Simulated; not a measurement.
# C2H6AlCl2N: a spread of methods and bases, part 2 of 2

Gaussian basis; the settings change from run to run. Earlier steps stand in the parts before.

## (7) CAM-B3LYP/STO-3G

Set apart from the defaults: D4 dispersion.

Input file in.yaml:

```yaml
crystal:
  periodic: [false, false, false]
  atoms:
    - {symbol: C, position_ang: [-1.295085, -0.507966, -0.300813]}
    - {symbol: N, position_ang: [0.011583, 0.025547, 0.011235]}
    - {symbol: C, position_ang: [1.058535, -0.964157, -0.106095]}
    - {symbol: Al, position_ang: [0.295477, 1.690846, 0.480937]}
    - {symbol: Cl, position_ang: [2.226425, 2.348633, 0.911674]}
    - {symbol: Cl, position_ang: [-1.294593, 3.032743, 0.614263]}
    - {symbol: H, position_ang: [-1.557614, -1.335319, 0.372194]}
    - {symbol: H, position_ang: [-1.331385, -0.895080, -1.328034]}
    - {symbol: H, position_ang: [-2.064356, 0.260381, -0.204223]}
    - {symbol: H, position_ang: [1.110862, -1.368250, -1.126066]}
    - {symbol: H, position_ang: [2.032248, -0.533685, 0.134823]}
    - {symbol: H, position_ang: [0.885002, -1.808893, 0.574105]}
basis:
  gaussian: {orbitals: STO-3G}
hamiltonian: {xc: {name: CAM-B3LYP}, dispersion: d4}
output: {forces: true}
```

The run is started by

```
dft run in.yaml --threads 4 --pin off --events-out ev --progress --plain --max-ram 11315MiB
```

The program printed:

```text
Functional definition: CAM-B3LYP
  name "CAM-B3LYP"
  cite "Yanai, Tew & Handy, Chem. Phys. Lett. 393, 51 (2004) doi:10.1016/j.cplett.2004.06.011"
  cite "Iikura, Tsuneda, Yanai & Hirao, J. Chem. Phys. 115, 3540 (2001) doi:10.1063/1.1383587"
  cite "Becke, Phys. Rev. A 38, 3098 (1988) doi:10.1103/PhysRevA.38.3098"
  cite "Lee, Yang & Parr, Phys. Rev. B 37, 785 (1988) doi:10.1103/PhysRevB.37.785"
  cite "Vosko, Wilk & Nusair, Can. J. Phys. 58, 1200 (1980) doi:10.1139/p80-159"
  parameter alpha = 0.19
  parameter beta = 0.46
  parameter omega = 0.33/bohr
  parameter ac = 0.81
  # Exact exchange under (alpha + beta erf(omega r))/r, Becke's under what is left of 1/r.
  exchange = (1 - alpha - beta)*b88_x + beta*b88_x_sr(omega) + alpha*exact_x + beta*exact_x_lr(omega)
  correlation = (1 - ac)*vwn5_c + ac*lyp_c
586 factors; integrals over basis functions are off by at most 2.7e-5 eV
243 factors; integrals over basis functions are off by at most 2.6e-6 eV
mean field evaluation 1: about -34905.6772 eV, gradient 2.9e1 eV
mean field evaluation 2: about -34907.6389 eV, gradient 2.1e1 eV
mean field evaluation 4: about -34908.9259 eV, gradient 3.8e-1 eV
mean field evaluation 8: about -34908.8840 eV, gradient 7.3e-3 eV
mean field -34908.88396813 eV, -1282.8778237375 hartree, gradient 4.7e-5 eV, S^2 0.000000; 0 other end points of the search recorded, 0 dependent functions left out
the calculation of the forces begins
reference -34908.88407462 eV, -1282.8778276508 hartree; 36, 36 occupied and 12, 12 virtual orbitals, 586 factors
Total energy: -34909.16380930 eV, -1282.8881077106 hartree
Atom 0 at    -1.295085    -0.507966    -0.300813 Å, force    -0.985196    -0.464501    -0.251488 eV/Å
Atom 1 at     0.011583     0.025547     0.011235 Å, force     0.489029     2.868574     0.808678 eV/Å
Atom 2 at     1.058535    -0.964157    -0.106095 Å, force     0.768873    -0.804606    -0.106187 eV/Å
Atom 3 at     0.295477     1.690846     0.480937 Å, force    -0.108477    -0.636219    -0.179352 eV/Å
Atom 4 at     2.226425     2.348633     0.911674 Å, force    -0.415116    -0.217581    -0.112896 eV/Å
Atom 5 at    -1.294593     3.032743     0.614263 Å, force     0.316689    -0.360039    -0.050132 eV/Å
Atom 6 at    -1.557614    -1.335319     0.372194 Å, force    -0.136848    -0.265410     0.152534 eV/Å
Atom 7 at    -1.331385    -0.895080    -1.328034 Å, force    -0.077862    -0.150942    -0.289120 eV/Å
Atom 8 at    -2.064356     0.260381    -0.204223 Å, force    -0.263834     0.309966     0.045045 eV/Å
Atom 9 at     1.110862    -1.368250    -1.126066 Å, force     0.061156    -0.177920    -0.277447 eV/Å
Atom 10 at     2.032248    -0.533685     0.134823 Å, force     0.349245     0.191048     0.096160 eV/Å
Atom 11 at     0.885002    -1.808893     0.574105 Å, force     0.002339    -0.292370     0.164205 eV/Å
Dipole moment:    -0.114046    -0.669027    -0.188701 e Å
```

Run time: 0.6 s. Hardware: 4 threads of Intel Xeon 6975P-C, shared host.

Largest force 3.020 eV/Å, dipole 3.38 D.

## (8) PBEsol/aug-pcseg-2

Edit in.yaml of step 7 so:

```diff
@@ -16,4 +16,3 @@
 basis:
-  gaussian: {orbitals: STO-3G}
-hamiltonian: {xc: {name: CAM-B3LYP}, dispersion: d4}
-output: {forces: true}
+  gaussian: {orbitals: aug-pcseg-2}
+hamiltonian: {xc: {name: PBEsol}}
```

Launched as before.

The program printed:

```text
Functional definition: PBEsol
  name "PBEsol"
  cite "Perdew et al., Phys. Rev. Lett. 100, 136406 (2008) doi:10.1103/PhysRevLett.100.136406"
  cite "Perdew, Burke & Ernzerhof, Phys. Rev. Lett. 77, 3865 (1996) doi:10.1103/PhysRevLett.77.3865"
  parent pbesol
  exchange = pbesol_x
  correlation = pbesol_c
1912 factors; their error is unknown
mean field evaluation 1: about -35209.7028 eV, gradient 8.8e1 eV
mean field evaluation 2: about -35100.3730 eV, gradient 2.0e2 eV
mean field evaluation 4: about -35226.4870 eV, gradient 2.4e1 eV
mean field evaluation 8: about -35227.6263 eV, gradient 3.4e-1 eV
mean field evaluation 16: about -35227.5523 eV, gradient 7.3e-4 eV
mean field -35227.55230384 eV, -1294.5886690734 hartree, gradient 5.5e-5 eV, S^2 0.000000; 0 other end points of the search recorded, 0 dependent functions left out
reference -35227.55238849 eV, -1294.5886721843 hartree; 36, 36 occupied and 390, 390 virtual orbitals, 1912 factors
Total energy: -35227.55238849 eV, -1294.5886721843 hartree
```

Wall time 4 s (4 threads of Intel Xeon 6975P-C, shared host); peak memory 1 GiB.

## (9) BLYP/6-31G

This run has D3(BJ) with three-body dispersion.

Edit in.yaml of step 8 so:

```diff
@@ -16,3 +16,3 @@
 basis:
-  gaussian: {orbitals: aug-pcseg-2}
-hamiltonian: {xc: {name: PBEsol}}
+  gaussian: {orbitals: 6-31G}
+hamiltonian: {xc: {name: BLYP}, dispersion: d3bjatm}
```

Launched as before.

The program printed:

```text
Functional definition: BLYP
  name "BLYP"
  cite "Becke, Phys. Rev. A 38, 3098 (1988) doi:10.1103/PhysRevA.38.3098"
  cite "Lee, Yang & Parr, Phys. Rev. B 37, 785 (1988) doi:10.1103/PhysRevB.37.785"
  parameter beta = 0.0042
  parameter a = 0.04918
  parameter b = 0.132
  parameter c = 0.2533
  parameter d = 0.349
  exchange = b88_x(beta = beta)
  correlation = lyp_c(a = a, b = b, c = c, d = d)
996 factors; integrals over basis functions are off by at most 1.8e-4 eV
mean field evaluation 1: about -35290.0403 eV, gradient 7.0e1 eV
mean field evaluation 2: about -35227.9358 eV, gradient 1.5e2 eV
mean field evaluation 4: about -35302.0042 eV, gradient 1.2e1 eV
mean field evaluation 8: about -35302.3519 eV, gradient 2.1e-1 eV
mean field evaluation 16: about -35302.3520 eV, gradient 8.0e-5 eV
mean field -35302.35201236 eV, -1297.3375076605 hartree, gradient 8.0e-5 eV, S^2 0.000000; 0 other end points of the search recorded, 0 dependent functions left out
reference -35302.35237886 eV, -1297.3375211293 hartree; 36, 36 occupied and 42, 42 virtual orbitals, 996 factors
Total energy: -35303.03173549 eV, -1297.3624870248 hartree
```

Wall time 0.55 s (4 threads of Intel Xeon 6975P-C, shared host).

## (10) r2SCAN50/6-31++G**

Options: unrestricted orbitals, a grid of angular degree 11, relativity set to none, the search for lower states set to full.

Edit in.yaml of step 9 so:

```diff
@@ -16,3 +16,6 @@
 basis:
-  gaussian: {orbitals: 6-31G}
-hamiltonian: {xc: {name: BLYP}, dispersion: d3bjatm}
+  gaussian: {orbitals: "6-31++G**", final_grid: {core_spheres: 5, valence_spheres: 4, degree: 11}}
+magnetization: {spin_polarized: true, initial_magnetization: 0}
+hamiltonian: {xc: {name: r2SCAN50}, pseudopotentials: {relativity: none}}
+scf: {lower_state_search: full}
+output: {forces: true}
```

The command is unchanged.

The program printed:

```text
Functional definition: r2SCAN50
  name "r2SCAN50"
  cite "Bursch, Neugebauer, Ehlert & Grimme, J. Chem. Phys. 156, 134105 (2022) doi:10.1063/5.0086040"
  cite "Furness, Kaplan, Ning, Perdew & Sun, J. Phys. Chem. Lett. 11, 8208 (2020) doi:10.1021/acs.jpclett.0c02405"
  cite "Furness, Kaplan, Ning, Perdew & Sun, J. Phys. Chem. Lett. 11, 9248 (2020) doi:10.1021/acs.jpclett.0c03077"
  parent r2scan
  parameter a = 0.5
  parameter k0 = 0.174
  parameter k1 = 0.065
  parameter a1 = 4.9479
  exchange = (1 - a)*r2scan_x(k0 = k0, k1 = k1, a1 = a1) + a*exact_x
  correlation = r2scan_c
1422 factors; integrals over basis functions are off by at most 1.1e-3 eV
mean field evaluation 1: about -35294.8848 eV, gradient 3.9e1 eV
mean field evaluation 2: about -35294.9340 eV, gradient 3.9e1 eV
mean field evaluation 4: about -35301.9915 eV, gradient 6.5e0 eV
mean field evaluation 8: about -35302.1735 eV, gradient 3.3e-1 eV
mean field evaluation 16: about -35302.1740 eV, gradient 5.2e-5 eV
mean field -35302.17402720 eV, -1297.3309668266 hartree, gradient 1.0e-5 eV, S^2 0.000000; 0 other end points of the search recorded, 0 dependent functions left out
the calculation of the forces begins
reference -35302.17405572 eV, -1297.3309678749 hartree; 36, 36 occupied and 126, 126 virtual orbitals, 1422 factors
Total energy: -35302.17405572 eV, -1297.3309678749 hartree
Atom 0 at    -1.295085    -0.507966    -0.300813 Å, force    -0.052432    -0.165930    -0.049063 eV/Å
Atom 1 at     0.011583     0.025547     0.011235 Å, force    -0.012579    -0.073764    -0.020745 eV/Å
Atom 2 at     1.058535    -0.964157    -0.106095 Å, force    -0.005631    -0.174620    -0.046670 eV/Å
Atom 3 at     0.295477     1.690846     0.480937 Å, force     0.020353     0.119592     0.033732 eV/Å
Atom 4 at     2.226425     2.348633     0.911674 Å, force    -0.099506    -0.033333    -0.022141 eV/Å
Atom 5 at    -1.294593     3.032743     0.614263 Å, force     0.082178    -0.068651    -0.006708 eV/Å
Atom 6 at    -1.557614    -1.335319     0.372194 Å, force     0.070366     0.221602    -0.115908 eV/Å
Atom 7 at    -1.331385    -0.895080    -1.328034 Å, force     0.025040     0.134027     0.219757 eV/Å
Atom 8 at    -2.064356     0.260381    -0.204223 Å, force     0.127460    -0.193698    -0.033372 eV/Å
Atom 9 at     1.110862    -1.368250    -1.126066 Å, force    -0.008468     0.140991     0.217887 eV/Å
Atom 10 at     2.032248    -0.533685     0.134823 Å, force    -0.183302    -0.133561    -0.058606 eV/Å
Atom 11 at     0.885002    -1.808893     0.574105 Å, force     0.036521     0.227345    -0.118162 eV/Å
Dipole moment:    -0.088545    -0.519411    -0.146477 e Å
```

Run time: 2.9 s. Hardware: 4 threads of Intel Xeon 6975P-C, shared host; peak memory 0.61 GiB.

Largest force 0.260 eV/Å, dipole 2.63 D, ⟨S²⟩ 0.000.

## (11) The runs in one table

```tsv
level	charge	multiplicity	geometry	functions	energy (eV)	time
wB97X/aug-pcseg-2	0	1	relaxed	426	-35310.782	18 s
SVWN5/def2-TZVPD	0	1	relaxed	300	-35169.709	1.1 s
B3LYP/cc-pVDZ	0	1	relaxed	126	-35310.744	4.5 s
B2GP-PLYP/pcseg-2	0	1	relaxed	276	-35293.461	4.9 s
wB97X-V/STO-3G	0	1	relaxed	48	-34908.323	1.6 s
CAM-B3LYP/STO-3G	0	1	relaxed	48	-34909.164	0.6 s
PBEsol/aug-pcseg-2	0	1	relaxed	426	-35227.552	4 s
BLYP/6-31G	0	1	relaxed	78	-35303.032	0.55 s
r2SCAN50/6-31++G**	0	1	relaxed	162	-35302.174	2.9 s
```

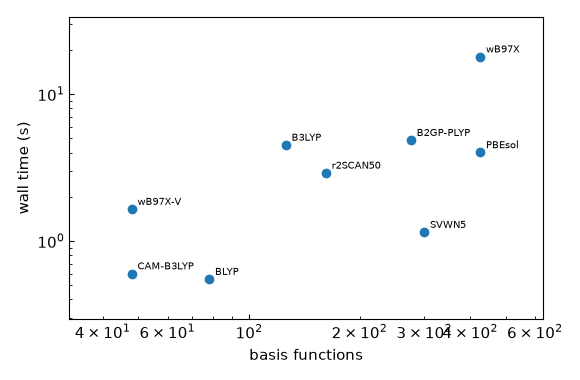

Wall time against the number of basis functions (shared host).

## (12) What came out

This closing draws on all 2 parts.

| quantity | value |
| --- | --- |
| runs | 9 |
| quickest | BLYP/6-31G, 0.55 s |
| slowest | wB97X/aug-pcseg-2, 18 s |
| spread of total energies, same state and geometry | 402.5 eV |
| dipole, same state and geometry | 2.28 to 3.38 D |

Run time spans a factor of 33, from BLYP/6-31G to wB97X/aug-pcseg-2. The jobs differ in tasks and options as well as level. The totals spread over 402 eV; they can't be compared across methods or bases. At the PBE0-D4/def2-TZVP geometry and in the same state, the sound runs without point charges leave forces up to 3.02 eV/Å (CAM-B3LYP/STO-3G). At that geometry and state the dipole changes by 48 % between the lowest and highest value.
